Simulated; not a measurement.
# CdS (P6_3mc): Cd_i (6-fold void), q = +1, part 2 of 2

How does the lattice of CdS (P6_3mc) respond to Cd_i (6-fold void) at charge +1, and which states lie at the filling edge? The model is a cell of 72 host atoms with 1 Cd put in.

Plane-wave PAW DFT, r2SCAN; relaxation and single points of a defect supercell at fixed charge in a uniform background.

So far: Set-up; Geometry, r2SCAN.

## (3) Levels and charges at this geometry

Level of this step: plane-wave PAW DFT, r2SCAN; single point of a charged defect supercell on the structure relaxed with r2SCAN; PAW set soft_1.

The relaxed structure is kept and the sampling changed to a 2×2×2 shifted mesh. This run also reports how far each state near the gap is spread, and the spin density at the nuclei.

The sampling is now a 2×2×2 shifted mesh.

The input, qp1_M1.point/input.yaml:

```yaml
crystal:
  checkpoint: "../qp1_M1.relax.run"
  host: checkpoint
total_charge: 1
basis:
  ecutwfc: 500
  xc_grid: 2
hamiltonian:
  xc: r2scan
  pseudopotentials: { kind: paw, paw: { folder: soft_1 } }
kpoints:
  mp_grid: { grid: [2, 2, 2], shift: [0.5, 0.5, 0.5] }
magnetization:
  spin_polarized: true
  initial_magnetization: 1
  spin_locking: { lock_magnetization: hard }
scf:
  occupations: { method: fermi_dirac, width: 0.01 }
  max_iter: 60
output:
  forces: true
  eigenvalues: true
  charged_corrections:
    epsilon: [6.29, 6.29, 6.38]
    static_epsilon: [9.82, 9.82, 10.49]
    defect_position: [0.278919, 0.721081, 0.09425]
  eigenstates: { localisation: true }
  populations: true
  efg: {}
checkpoint:
  read: "../qp1_M1.relax.run"
  write: "../qp1_M1.point.run"
  compress: false
  write_wavefunctions: false
  write_every: 100000
```

The run is started by

```bash
> dft run input.yaml --threads 32 --pin off --max-ram 56524MiB --backend cuda --events-out ev --progress --plain --runs-dir out --max-vram 78GiB
```

Numbers of over 12 decimals in the logs are rounded to 6 here.

What it wrote:

```text
[...]
crystal.checkpoint: the structure is that of <dir>, a `relax` run, at its step 9: its result, under r2scan at a charge of 1 e; 73 atoms read, 0 with a starting moment; crystal.structure_sha256 for this input is
Cd: output.efg is read without spin–orbit coupling, which moves field gradients at and beside such atoms by some per cent and up to a factor of two; PAW files take it under magnetization.noncollinear and magnetization.spin_orbit
[...]
Crystal: 73 atoms, lattice volume = 1829.073 Å³
Basis set: ecut = 500 eV, 46549 PW (Γ), exchange–correlation on 192×192×200 points (8 copies of the dense FFT grid, shifted against one another)
Bands: 574, of which v1, the nominal top of the filled ones, is band 478 counted from 1 (477 counted from 0)
Symmetry: 1 space group operations
[...]
k-points: 4 of 8 (time reversal used)
[...]
Stability of the state it starts from, as read at its close in the collinear treatment: not read, because the mixer in use, unlike msr1, does not test its closes by its own steps (another_mixer); its run was given moments
Starting moments: Σ|m| = 1 μB on 73 of 73 sites; this step starts from the density that it was given
[...]
SCF iter   1: F=—  HF=-338598.556932 eV  |F-HF|=—  |Δ(HF+E_count)|=         —  Δρ=3.95e-4 (↑3.95e-4 ↓3.94e-4)  dr2=1.42e-2  dr2_τ=9.73e-5  dr2_m=2.48e-4  M=1.000 μB ∫|m|=1.127 μB  β_m=1.20  ethr=1.84e-6  ⟨swp⟩=9.2  Hψ=33828  notcnv=0
[...]
SCF 1 converged in 10 iterations: F = -338598.564766 eV  dr2 = 3.20e-8
[...]
SCF converged after 10 iterations
[...]
--- Löwdin populations: 73 sites ---
  site symbol       q [e]    m [muB]
     0     Cd     18.6977     0.0006
     1     Cd     18.6988     0.0043
  [... 7 atoms left out ...]
     9     Cd     18.7301     0.0061
  [... 1 atom left out ...]
    11      S      7.1191     0.0590
  [... 2 atoms left out ...]
    14      S      7.1030     0.0396
  [... 1 atom left out ...]
    16     Cd     18.7148    -0.0002
  [... 5 atoms left out ...]
    22      S      7.1029     0.0403
  [... 12 atoms left out ...]
    35      S      7.1174     0.0590
  [... 5 atoms left out ...]
    41     Cd     18.7302     0.0061
  [... 1 atom left out ...]
    43      S      7.1192     0.0591
  [... 2 atoms left out ...]
    46      S      7.1031     0.0398
  [... 25 atoms left out ...]
    72     Cd     19.1096     0.4023
  spilling = 0.007060 (of n_electrons = 955.000000)
```

It took 21 s on 1 × NVIDIA GB200 with 32 threads of Arm Neoverse V2, shared host; peak memory 5.8 GiB; 4.5 min of CPU time.

Under r2SCAN at a 2×2×2 shifted mesh the largest force component on this structure is 0.08 eV/Å.

States next to the filling edge at the first k-point, on the run's own zero (eigenstates.tsv). The participation number counts the atoms that a state is spread over, of 73; bands count from 0.

| spin | band | energy (eV) | occupation | participation | largest share on | share |
| --- | --- | --- | --- | --- | --- | --- |
| down | 471 | 6.086 | 1.00 | 43.1 | S48 | 0.04 |
| down | 472 | 6.117 | 1.00 | 43.5 | S24 | 0.05 |
| down | 473 | 6.128 | 1.00 | 47.0 | S40 | 0.04 |
| down | 474 | 6.141 | 1.00 | 43.2 | S64 | 0.04 |
| down | 475 | 6.284 | 1.00 | 48.2 | S55 | 0.03 |
| down | 476 | 6.332 | 1.00 | 45.1 | S56 | 0.04 |
| down | 477 | 8.645 | 0.00 | 10.0 | Cd73 | 0.28 |
| down | 478 | 9.348 | 0.00 | 63.3 | Cd73 | 0.05 |
| down | 479 | 9.777 | 0.00 | 58.3 | Cd33 | 0.04 |
| down | 480 | 9.852 | 0.00 | 57.0 | Cd9 | 0.04 |
| down | 481 | 10.049 | 0.00 | 54.6 | Cd41 | 0.04 |
| up | 472 | 6.110 | 1.00 | 43.6 | S24 | 0.05 |
| up | 473 | 6.119 | 1.00 | 46.2 | S40 | 0.04 |
| up | 474 | 6.133 | 1.00 | 42.7 | S64 | 0.04 |
| up | 475 | 6.275 | 1.00 | 47.5 | S55 | 0.04 |
| up | 476 | 6.324 | 1.00 | 44.3 | S56 | 0.04 |
| up | 477 | 8.250 | 1.00 | 8.2 | Cd73 | 0.31 |
| up | 478 | 9.302 | 0.00 | 69.3 | Cd73 | 0.03 |
| up | 479 | 9.744 | 0.00 | 55.0 | Cd33 | 0.05 |
| up | 480 | 9.824 | 0.00 | 56.9 | Cd9 | 0.04 |
| up | 481 | 10.011 | 0.00 | 49.5 | Cd41 | 0.04 |
| up | 482 | 10.171 | 0.00 | 37.8 | Cd10 | 0.09 |

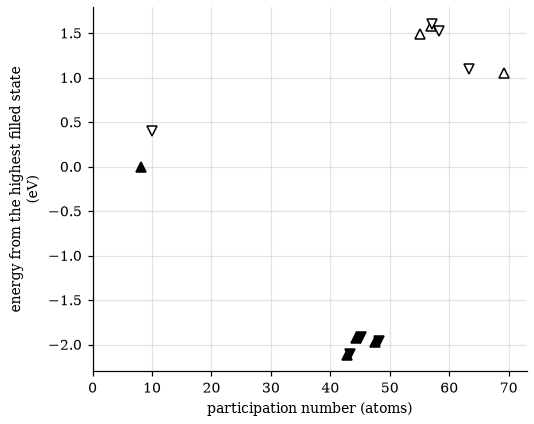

States next to the filling edge at the first k-point: energy against spread. Filled marks are occupied, open marks empty; triangles up and down are the spins.

Under r2SCAN at the first k-point of a 2×2×2 shifted mesh, the highest filled state is spin up, spread over 8 of 73 atoms, and the lowest empty one, 0.40 eV above it, is spin down, spread over 10 of 73 atoms.

Löwdin populations of the atoms near the centre, and their excess over far atoms of the same element, which can also hold differences between inequivalent host sites (the log counts sites from 0):

```csv
atom,distance from the centre (Å),electrons,excess
Cd73,1.15,19.110,0.412
S44,2.47,7.119,0.012
S12,2.47,7.119,0.012
S23,2.48,7.103,-0.004
Cd17,2.59,18.715,0.017
Cd42,2.60,18.730,0.032
Cd10,2.61,18.730,0.032
S36,3.81,7.117,0.010
```

The largest moments in the atoms' spheres: Cd73 0.18, S36 0.05, S44 0.05, S12 0.05, S23 0.04, S47 0.04 μB.

Isotropic hyperfine couplings from the contact spin densities (Fermi contact term with core polarisation, no dipolar part), the largest:

| atom | isotope | distance from the centre (Å) | contact spin density (e/Å³) | A (MHz) |
| --- | --- | --- | --- | --- |
| Cd73 | 111Cd | 1.15 | 49.3 | -6952.1 |
| Cd33 | 111Cd | 6.40 | 2.40 | -338.6 |
| Cd57 | 111Cd | 4.90 | 2.35 | -331.2 |
| Cd25 | 111Cd | 4.90 | 2.33 | -329.4 |
| Cd21 | 111Cd | 4.86 | 0.567 | -80.0 |
| Cd45 | 111Cd | 5.67 | 0.567 | -80.0 |
| Cd13 | 111Cd | 5.67 | 0.560 | -78.9 |
| S36 | 33S | 3.81 | 1.32 | 67.3 |
| S12 | 33S | 2.47 | 1.30 | 66.2 |
| S44 | 33S | 2.47 | 1.30 | 66.0 |

From the caveats of place-levels on the r2SCAN run of this state at a 2×2×2 shifted mesh, each cut to its opening words:

- charge +1 (1 μB): it parts from the run at its places by a charge that spreads by about 2.2 Å along one vector (1.9 Å or more is wide), by the spins about the atoms, where the [...]
- charge +1 (1 μB): flagged: stability check not made

## (4) Summary of results

* charge: +1
* total moment: 1.00 μB, locked in the input
* energy gained in the first finished relaxation of this state as set up: 3.27 eV, from the start as set up
* largest displacement from the places given at the start: 1.16 Å
* neighbours of Cd73: S 2.71, S 2.71, S 2.72, Cd 2.93, Cd 2.93, Cd 2.94 Å
* correction by place-levels, image charge and alignment (r2SCAN): 0.37 eV
* highest filled state at the first k-point: spin up, spread over 8 of 73 atoms
* lowest empty state at the first k-point: 0.40 eV above it, spin down, spread over 10 of 73 atoms
* largest contact hyperfine coupling: -6952 MHz (111Cd, Cd73)

What this shows: At charge +1 the cell relaxes by 3.27 eV from its start (a figure that depends in part on that start) in its first finished relaxation; after the last one (r2SCAN) atoms stand up to 1.16 Å from the places given at the start; at the first k-point the highest filled state is spread over 8 of 73 atoms and the lowest empty one lies 0.40 eV above it. place-levels (r2SCAN) holds charge +1 at 1 μB, and puts (+2/+1) at 1.47 eV and (+1/0) at 1.70 eV (no change of the lowest state) above the valence top, with a gap of 1.63 eV. The energy fell by 3.268 eV from the randomly displaced start; against the sites as typed, Cd73 ends farthest off, by 1.16 Å, once the mean shift is taken out. Cd73 ends 1.15 Å from where it was put, so the defect's name tells the start alone. Against a neutral run at the same places, place-levels reads the difference in charge as wide (2.18 Å where it is widest against the cell, wide from 1.87 Å); the carrier so read can be that of either run. Limits: r2SCAN makes the gap too small and tends to spread out bound carriers; spin–orbit coupling, which can matter with heavy atoms, is left out.

[Logs are printed without paths, hosts, clocks, repeated set-up lines and the standing remarks that a program may print on its own settings, such as how far it seeks lower states.]

[Hosts, paths, dates, database ids (printed as entryN), source tags and the programs' standing remarks are cut or masked in the printed files.]

[A defect's name tells the site on which it was built; relaxed atoms can leave that site.]

[For some hosts the program warned that the k-mesh of the response run may be too coarse for force constants and the static dielectric constant; such warnings are not shown here.]
